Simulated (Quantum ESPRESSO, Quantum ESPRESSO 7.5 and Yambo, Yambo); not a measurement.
# TePb (Fm-3m): G0W0 with Yambo, start to end

Wanted: ground state, empty states, screening and self-energy for TePb (Fm-3m).

Method: PBE and many-body steps on it, plane waves, in Quantum ESPRESSO 7.5 and Yambo 5.3.0.

**What was measured.**

- Gap 0.19 eV: direct gap at L; earlier experiment (Expt. column of Table 1); 4 K; bulk crystal (literature value) (quoted in “Electronic band structure of epitaxial PbTe (111) thin films observed by angle-resolved photoemission spectroscopy”, 2017, arxiv:1704.07516).

- Gap 0.32 eV: direct gap at L; earlier experiment (Expt. column of Table 1); 300 K; bulk crystal (literature value) (quoted in “Electronic band structure of epitaxial PbTe (111) thin films observed by angle-resolved photoemission spectroscopy”, 2017, arxiv:1704.07516).

- Gap 0.37 eV: thermally activated gap from Seebeck maximum; Seebeck coefficient maximum; bulk crystal (Bridgman-grown p-type crystal, maximum near 450-500 K) (“Site-Specific Contributions to the Band Inversion in a Topological Crystalline Insulator”, 2015, arxiv:1506.06328).

### 1. The starting structure

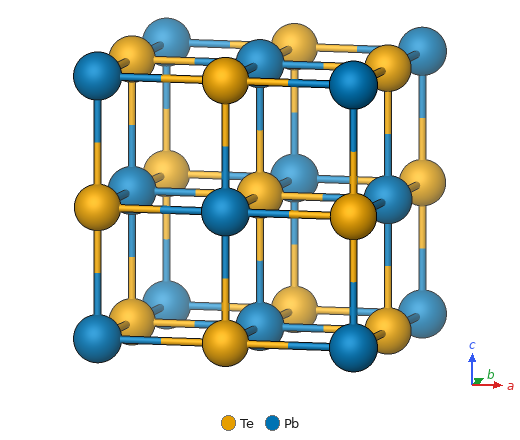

The starting structure, seen slightly off an axis (tellurium orange, lead blue). This picture shows the conventional cell, with its axes. Some periodic images of atoms are drawn too.

The cell and positions come from the Crystallography Open Database and are kept as given unless a step says otherwise. Spin-orbit coupling is left out unless a step names it.

### 2. Ground state

This step: Quantum ESPRESSO 7.5; DFT, PBE, plane waves, norm-conserving pseudopotentials.

The ground-state density comes first.

The input, pw.in:

```
&control
  calculation = 'scf'
  prefix = 'x'
  outdir = 'o'
  pseudo_dir = 'pseudo'
/
&system
  ibrav = 0
  nat = 2
  ntyp = 2
  ecutwfc = 88.0
  nbnd = 28
  force_symmorphic = .true.
/
&electrons
  conv_thr = 1e-10
  electron_maxstep = 80
  mixing_beta = 0.5
/
ATOMIC_SPECIES
  Te 127.6 Te.upf
  Pb 207.2 Pb.upf
CELL_PARAMETERS angstrom
  -0.0000000000 3.2310000000 3.2310000000
  3.2310000000 0.0000000000 3.2310000000
  3.2310000000 3.2310000000 0.0000000000
ATOMIC_POSITIONS crystal
  Te 0.5000000000 0.5000000000 0.5000000000
  Pb 0.0000000000 0.0000000000 0.0000000000
K_POINTS automatic
  6 6 6 0 0 0
```

The run is started by

```sh
$ OMP_NUM_THREADS=1 mpirun -n 4 pw.x -nk 4 -in pw.in > pw.out
```

The program printed:

```text
Program PWSCF v.7.5 starts

     This program is part of the open-source Quantum ESPRESSO suite
     for quantum simulation of materials; please cite
         "P. Giannozzi et al., J. Phys.:Condens. Matter 21 395502 (2009);
         "P. Giannozzi et al., J. Phys.:Condens. Matter 29 465901 (2017);
         "P. Giannozzi et al., J. Chem. Phys. 152 154105 (2020);
     in publications or presentations arising from this work. More details at
     Message from routine setup:
     using ibrav=0 with symmetry is DISCOURAGED, use correct ibrav instead

     G-vector sticks info

     bravais-lattice index     =            0
     lattice parameter (alat)  =       8.6348  a.u.
     unit-cell volume          =     455.2369 (a.u.)^3
     number of atoms/cell      =            2
     number of atomic types    =            2
     number of electrons       =        46.00
     number of Kohn-Sham states=           28
     kinetic-energy cutoff     =      88.0000  Ry
     charge density cutoff     =     352.0000  Ry
     scf convergence threshold =      1.0E-10
     mixing beta               =       0.5000
     number of iterations used =            8  plain     mixing
     Exchange-correlation= PBE
                           (   1   4   3   4   0   0   0)

     celldm(1)=   8.634771  celldm(2)=   0.000000  celldm(3)=   0.000000
     celldm(4)=   0.000000  celldm(5)=   0.000000  celldm(6)=   0.000000

     crystal axes: (cart. coord. in units of alat)
               a(1) = (  -0.000000   0.707107   0.707107 )
               a(2) = (   0.707107   0.000000   0.707107 )
               a(3) = (   0.707107   0.707107   0.000000 )

     reciprocal axes: (cart. coord. in units 2 pi/alat)
               b(1) = ( -0.707107  0.707107  0.707107 )
               b(2) = (  0.707107 -0.707107  0.707107 )
               b(3) = (  0.707107  0.707107 -0.707107 )
     Pseudo is Norm-conserving + core correction, Zval = 24.0
     Generated using ONCVPSP code by D. R. Hamann
     Using radial grid of 1294 points,  8 beta functions with:
     Pseudo is Norm-conserving + core correction, Zval = 22.0
     Generated using ONCVPSP code by D. R. Hamann
     Using radial grid of 1692 points,  7 beta functions with:
     Te               24.00   127.60000     Te( 1.00)
     Pb               22.00   207.20000     Pb( 1.00)

     48 Sym. Ops., with inversion, found

   Cartesian axes

     site n.     atom                  positions (alat units)
         1        Te     tau(   1) = (   0.7071068   0.7071068   0.7071068  )
         2        Pb     tau(   2) = (   0.0000000   0.0000000   0.0000000  )

     number of k points=    16
                       cart. coord. in units 2pi/alat
        k(    1) = (   0.0000000   0.0000000   0.0000000), wk =   0.0092593
        k(    2) = (   0.1178511   0.1178511  -0.1178511), wk =   0.0740741
        k(    3) = (   0.2357023   0.2357023  -0.2357023), wk =   0.0740741
        k(    4) = (  -0.3535534  -0.3535534   0.3535534), wk =   0.0370370
        k(    5) = (   0.2357023   0.0000000  -0.0000000), wk =   0.0555556
        k(    6) = (   0.3535534   0.1178511  -0.1178511), wk =   0.2222222
        k(    7) = (  -0.2357023  -0.4714045   0.4714045), wk =   0.2222222
        k(    8) = (  -0.1178511  -0.3535534   0.3535534), wk =   0.2222222
        k(    9) = (   0.0000000  -0.2357023   0.2357023), wk =   0.1111111
        k(   10) = (   0.4714045   0.0000000  -0.0000000), wk =   0.0555556
     [... 4 further rows ...]
        k(   15) = (  -0.1178511  -0.3535534   0.5892557), wk =   0.2222222
        k(   16) = (  -0.7071068   0.2357023   0.0000000), wk =   0.1111111

     Dense  grid:    50701 G-vectors     FFT dimensions: (  54,  54,  54)

     Initial potential from superposition of free atoms

     starting charge      45.9976, renormalised to      46.0000
     Starting wfcs are   26 randomized atomic wfcs +    2 random wfcs

     per-process dynamical memory:    45.8 Mb

     Self-consistent Calculation

     iteration #  1     ecut=    88.00 Ry     beta= 0.50

     Threshold (ethr) on eigenvalues was too large:
     Diagonalizing with lowered threshold

     total energy              =    -980.61845948 Ry
     estimated scf accuracy    <       0.03309198 Ry

     iteration #  2     ecut=    88.00 Ry     beta= 0.50

     total energy              =    -980.62593978 Ry
     estimated scf accuracy    <       0.00284469 Ry

     iteration #  3     ecut=    88.00 Ry     beta= 0.50

     total energy              =    -980.62653712 Ry
     estimated scf accuracy    <       0.00039763 Ry

     iteration #  4     ecut=    88.00 Ry     beta= 0.50

     total energy              =    -980.62657493 Ry
     estimated scf accuracy    <       0.00001885 Ry

     iteration #  5     ecut=    88.00 Ry     beta= 0.50

     total energy              =    -980.62657834 Ry
     estimated scf accuracy    <       0.00000096 Ry

     iteration #  6     ecut=    88.00 Ry     beta= 0.50

     total energy              =    -980.62657856 Ry
     estimated scf accuracy    <       0.00000004 Ry

     iteration #  7     ecut=    88.00 Ry     beta= 0.50

     total energy              =    -980.62657857 Ry
     estimated scf accuracy    <       0.00000002 Ry

     iteration #  8     ecut=    88.00 Ry     beta= 0.50

     total energy              =    -980.62657858 Ry
     estimated scf accuracy    <          7.7E-10 Ry

     iteration #  9     ecut=    88.00 Ry     beta= 0.50

     End of self-consistent calculation

          k = 0.0000 0.0000 0.0000 (  6375 PWs)   bands (ev):

  -148.2927-129.0559 -98.3157 -98.3157 -98.3157 -70.7414 -70.7414 -70.7414
   -25.5802 -25.5802 -25.5751 -25.5751 -25.5751  -6.1430  -6.1430  -6.1347
    -6.1347  -6.1347  -1.4352   4.9817   9.2393   9.2393   9.2393  14.6642
    14.6642  14.6642  16.4103  16.4103

          k = 0.1179 0.1179-0.1179 (  6321 PWs)   bands (ev):

  -148.2927-129.0559 -98.3157 -98.3157 -98.3157 -70.7414 -70.7414 -70.7414
   -25.5797 -25.5797 -25.5745 -25.5745 -25.5744  -6.1466  -6.1466  -6.1340
    -6.1308  -6.1308  -1.1991   4.2545   9.3109   9.3109   9.6289  13.4867
    13.7295  13.7295  16.2615  16.9212

          k = 0.2357 0.2357-0.2357 (  6345 PWs)   bands (ev):

  -148.2927-129.0559 -98.3157 -98.3157 -98.3157 -70.7414 -70.7414 -70.7414
   -25.5798 -25.5798 -25.5745 -25.5744 -25.5744  -6.1547  -6.1547  -6.1330
    -6.1220  -6.1220  -0.5547   2.8601   9.5241   9.5241  10.2056  12.0489
    12.4407  12.4407  17.2070  18.2944

          k =-0.3536-0.3536 0.3536 (  6322 PWs)   bands (ev):

     [... further k-points ...]

     highest occupied, lowest unoccupied level (ev):    10.5849   11.3227

!    total energy              =    -980.62657858 Ry
     estimated scf accuracy    <          2.1E-11 Ry

     The total energy is the sum of the following terms:
     one-electron contribution =    -667.06104514 Ry
     hartree contribution      =     318.98060391 Ry
     xc contribution           =    -140.32520479 Ry
     ewald contribution        =    -492.22093255 Ry

     convergence has been achieved in   9 iterations

     XML data file, charge density, pseudopotentials, collected wavefunctions

=------------------------------------------------------------------------------=
   JOB DONE.
=------------------------------------------------------------------------------=
```

Elapsed: 18 s, on 4 MPI ranks of Arm Neoverse V1, shared host; peak memory 0.39 GiB.

Numbers from this step:

| Quantity | Value |
| --- | --- |
| total energy | -13342.1043 eV |
| gap | 0.7378 eV |
| k of the valence top | 0, 0, -0.5 |
| k of the conduction bottom | 0, 0, -0.5 |
| least direct gap | 0.7378 eV |

The gap is direct, at (0.000, 0.000, -0.500).

### 3. Bands along the symmetry lines

The cheap functional maps the bands first; the places of the edges decide which points the dearer methods must see.

The input, pw.in:

```
&control
  calculation = 'bands'
  prefix = 'x'
  outdir = 'o'
  pseudo_dir = 'pseudo'
/
&system
  ibrav = 0
  nat = 2
  ntyp = 2
  ecutwfc = 88.0
  nbnd = 29
  force_symmorphic = .true.
/
&electrons
  conv_thr = 1e-9
  electron_maxstep = 80
  diago_full_acc = .true.
  diago_thr_init = 5e-6
/
ATOMIC_SPECIES
  Te 127.6 Te.upf
  Pb 207.2 Pb.upf
CELL_PARAMETERS angstrom
  -0.0000000000 3.2310000000 3.2310000000
  3.2310000000 0.0000000000 3.2310000000
  3.2310000000 3.2310000000 0.0000000000
ATOMIC_POSITIONS crystal
  Te 0.5000000000 0.5000000000 0.5000000000
  Pb 0.0000000000 0.0000000000 0.0000000000
K_POINTS crystal
  50
  0.00000000 0.00000000 0.00000000 1
  0.06250000 0.00000000 0.06250000 1
  0.12500000 0.00000000 0.12500000 1
  0.18750000 0.00000000 0.18750000 1
  0.25000000 0.00000000 0.25000000 1
  0.31250000 0.00000000 0.31250000 1
  0.37500000 0.00000000 0.37500000 1
  0.43750000 0.00000000 0.43750000 1
  0.50000000 0.00000000 0.50000000 1
  0.51562500 0.03125000 0.51562500 1
  0.53125000 0.06250000 0.53125000 1
  0.54687500 0.09375000 0.54687500 1
  0.56250000 0.12500000 0.56250000 1
  0.57812500 0.15625000 0.57812500 1
  0.59375000 0.18750000 0.59375000 1
  0.60937500 0.21875000 0.60937500 1
  0.62500000 0.25000000 0.62500000 1
  0.37500000 0.37500000 0.75000000 1
  0.32812500 0.32812500 0.65625000 1
  0.28125000 0.28125000 0.56250000 1
  0.23437500 0.23437500 0.46875000 1
  0.18750000 0.18750000 0.37500000 1
  0.14062500 0.14062500 0.28125000 1
  0.09375000 0.09375000 0.18750000 1
  0.04687500 0.04687500 0.09375000 1
  0.00000000 0.00000000 0.00000000 1
  0.06250000 0.06250000 0.06250000 1
  0.12500000 0.12500000 0.12500000 1
  0.18750000 0.18750000 0.18750000 1
  0.25000000 0.25000000 0.25000000 1
  0.31250000 0.31250000 0.31250000 1
  0.37500000 0.37500000 0.37500000 1
  0.43750000 0.43750000 0.43750000 1
  0.50000000 0.50000000 0.50000000 1
  0.50000000 0.46875000 0.53125000 1
  0.50000000 0.43750000 0.56250000 1
  0.50000000 0.40625000 0.59375000 1
  0.50000000 0.37500000 0.62500000 1
  0.50000000 0.34375000 0.65625000 1
  0.50000000 0.31250000 0.68750000 1
  0.50000000 0.28125000 0.71875000 1
  0.50000000 0.25000000 0.75000000 1
  0.50000000 0.21875000 0.71875000 1
  0.50000000 0.18750000 0.68750000 1
  0.50000000 0.15625000 0.65625000 1
  0.50000000 0.12500000 0.62500000 1
  0.50000000 0.09375000 0.59375000 1
  0.50000000 0.06250000 0.56250000 1
  0.50000000 0.03125000 0.53125000 1
  0.50000000 0.00000000 0.50000000 1
```

The program printed:

```text
[banner, memory and clock lines left out]
Program PWSCF v.7.5 starts

     Atomic positions and unit cell read from directory:
     o/x.save/

     Message from routine setup:
     using ibrav=0 with symmetry is DISCOURAGED, use correct ibrav instead

     G-vector sticks info

     bravais-lattice index     =            0
     lattice parameter (alat)  =       8.6348  a.u.
     unit-cell volume          =     455.2369 (a.u.)^3
     number of atoms/cell      =            2
     number of atomic types    =            2
     number of electrons       =        46.00
     number of Kohn-Sham states=           29
     kinetic-energy cutoff     =      88.0000  Ry
     charge density cutoff     =     352.0000  Ry
     Exchange-correlation= PBE
                           (   1   4   3   4   0   0   0)

     celldm(1)=   8.634771  celldm(2)=   0.000000  celldm(3)=   0.000000
     celldm(4)=   0.000000  celldm(5)=   0.000000  celldm(6)=   0.000000

     crystal axes: (cart. coord. in units of alat)
               a(1) = (  -0.000000   0.707107   0.707107 )
               a(2) = (   0.707107   0.000000   0.707107 )
               a(3) = (   0.707107   0.707107   0.000000 )

     reciprocal axes: (cart. coord. in units 2 pi/alat)
               b(1) = ( -0.707107  0.707107  0.707107 )
               b(2) = (  0.707107 -0.707107  0.707107 )
               b(3) = (  0.707107  0.707107 -0.707107 )
     Pseudo is Norm-conserving + core correction, Zval = 24.0
     Generated using ONCVPSP code by D. R. Hamann
     Using radial grid of 1294 points,  8 beta functions with:
     Pseudo is Norm-conserving + core correction, Zval = 22.0
     Generated using ONCVPSP code by D. R. Hamann
     Using radial grid of 1692 points,  7 beta functions with:
     Te               24.00   127.60000     Te( 1.00)
     Pb               22.00   207.20000     Pb( 1.00)

     48 Sym. Ops., with inversion, found

   Cartesian axes

     site n.     atom                  positions (alat units)
         1        Te     tau(   1) = (   0.7071068   0.7071068   0.7071068  )
         2        Pb     tau(   2) = (   0.0000000   0.0000000   0.0000000  )

     number of k points=    50
                       cart. coord. in units 2pi/alat
        k(    1) = (   0.0000000   0.0000000   0.0000000), wk =   0.0400000
        k(    2) = (   0.0000000   0.0883883   0.0000000), wk =   0.0400000
        k(    3) = (   0.0000000   0.1767767   0.0000000), wk =   0.0400000
[...]
[... 38 further rows ...]
        k(   49) = (   0.0441942   0.7071068   0.0000000), wk =   0.0400000
        k(   50) = (   0.0000000   0.7071068   0.0000000), wk =   0.0400000

     Dense  grid:    50701 G-vectors     FFT dimensions: (  54,  54,  54)

     The potential is recalculated from file :
     o/x.save/charge-density

     Starting wfcs are   26 randomized atomic wfcs +    3 random wfcs

     Band Structure Calculation

     End of band structure calculation

          k = 0.0000 0.0000 0.0000 (  6375 PWs)   bands (ev):

  -148.2927-129.0558 -98.3157 -98.3157 -98.3157 -70.7414 -70.7414 -70.7414
   -25.5802 -25.5802 -25.5751 -25.5751 -25.5751  -6.1430  -6.1430  -6.1347
    -6.1347  -6.1347  -1.4352   4.9817   9.2393   9.2393   9.2393  14.6642
    14.6642  14.6642  16.4103  16.4103  16.4103

          k = 0.0000 0.0884 0.0000 (  6315 PWs)   bands (ev):

  -148.2927-129.0558 -98.3157 -98.3157 -98.3157 -70.7414 -70.7414 -70.7414
   -25.5797 -25.5797 -25.5746 -25.5745 -25.5745  -6.1446  -6.1426  -6.1350
[...]
14.6610  14.6610  16.1111  16.6310  16.6310

          k = 0.0000 0.1768 0.0000 (  6326 PWs)   bands (ev):

  -148.2927-129.0558 -98.3157 -98.3157 -98.3157 -70.7414 -70.7414 -70.7414
[...]
14.7023  14.7023  15.5851  17.2182  17.2182

          k =-0.0000 0.2652 0.0000 (  6326 PWs)   bands (ev):

[...]
k = 0.0000 0.4419-0.0000 (  6354 PWs)   bands (ev):

[...]
k =-0.0000 0.5303 0.0000 (  6330 PWs)   bands (ev):

[...]
k = 0.0000 0.6187-0.0000 (  6358 PWs)   bands (ev):

[...]
k = 0.4640 0.4640-0.0000 (  6365 PWs)   bands (ev):

[...]
k = 0.3315 0.3315-0.0000 (  6355 PWs)   bands (ev):

[...]
k = 0.3094 0.7071-0.0000 (  6340 PWs)   bands (ev):

[...]
k = 0.2210 0.7071-0.0000 (  6356 PWs)   bands (ev):

[...]
k = 0.1768 0.7071-0.0000 (  6340 PWs)   bands (ev):

[...]
k = 0.0442 0.7071 0.0000 (  6368 PWs)   bands (ev):

  -148.2927-129.0558 -98.3157 -98.3157 -98.3157 -70.7414 -70.7414 -70.7414
[...]
15.8995  16.0775  17.2616  20.9383  21.3203

          k = 0.0000 0.7071 0.0000 (  6346 PWs)   bands (ev):

  -148.2927-129.0558 -98.3157 -98.3157 -98.3157 -70.7414 -70.7414 -70.7414
   -25.5802 -25.5793 -25.5749 -25.5740 -25.5740  -6.2058  -6.1444  -6.1319
    -6.1090  -6.1090   0.2444   3.2908   6.0913   7.7878   7.7878  13.8880
    16.0585  16.0585  17.2894  20.8542  21.6204

     XML data file, pseudopotentials, collected wavefunctions
```

Wall time 12 s (4 MPI ranks); peak memory 0.3 GiB; 46 s of CPU time.

This step gave:

```yaml
gap: 0.7378 eV
k_of_the_valence_top: 0.5, 0.5, 0.5
k_of_the_conduction_bottom: 0.5, 0.5, 0.5
least_direct_gap: 0.7378 eV
```

The gap is 0.738 eV, as in the run before at this level.

The electronic bands at the labelled points (eV, zero at the top of the highest filled band):

```csv
point,band 20,band 21,band 22,band 23,band 24,band 25,band 26,band 27
Γ,-5.60,-1.35,-1.35,-1.35,4.08,4.08,4.08,5.83
X,-7.29,-4.49,-2.80,-2.80,3.30,5.47,5.47,6.70
U,-7.96,-4.11,-2.30,-2.08,3.58,3.79,5.14,5.95
jump to K,-7.96,-4.11,-2.30,-2.08,3.58,3.79,5.14,5.95
Γ,-5.60,-1.35,-1.35,-1.35,4.08,4.08,4.08,5.83
L,-8.59,-0.89,-0.89,0.00,0.74,1.28,1.28,8.39
W,-7.98,-3.78,-3.78,-0.36,1.68,5.23,5.23,6.85
X,-7.29,-4.49,-2.80,-2.80,3.30,5.47,5.47,6.70
```

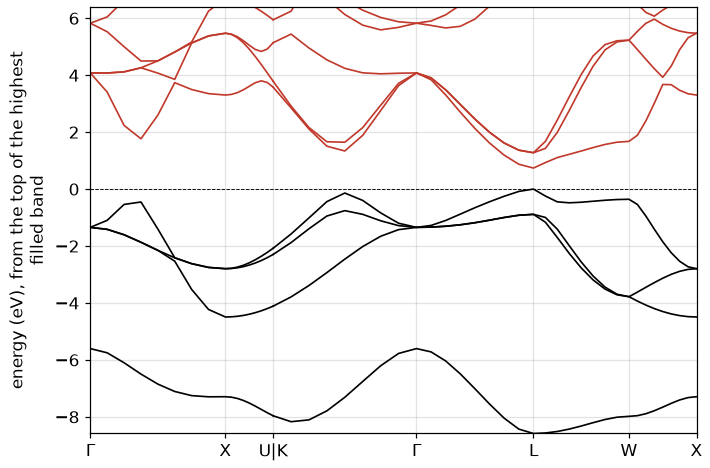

Electronic bands along the path; lines of filled and empty bands in two colours.

(Continued in part 2 of 3.)

[Paths, hosts, dates, memory and timing lines, banners, echoed tables and standing remarks are left out of the program output.]

[Logs are printed without paths, hosts, clocks, repeated set-up lines and the standing remarks that a program may print on its own settings, such as how far it seeks lower states.]

[Runs of the session that timed out or met a known fault of the program may be left out.]

[Hosts, paths, dates, database ids (printed as entryN), source tags and the programs' standing remarks are cut or masked in the printed files.]
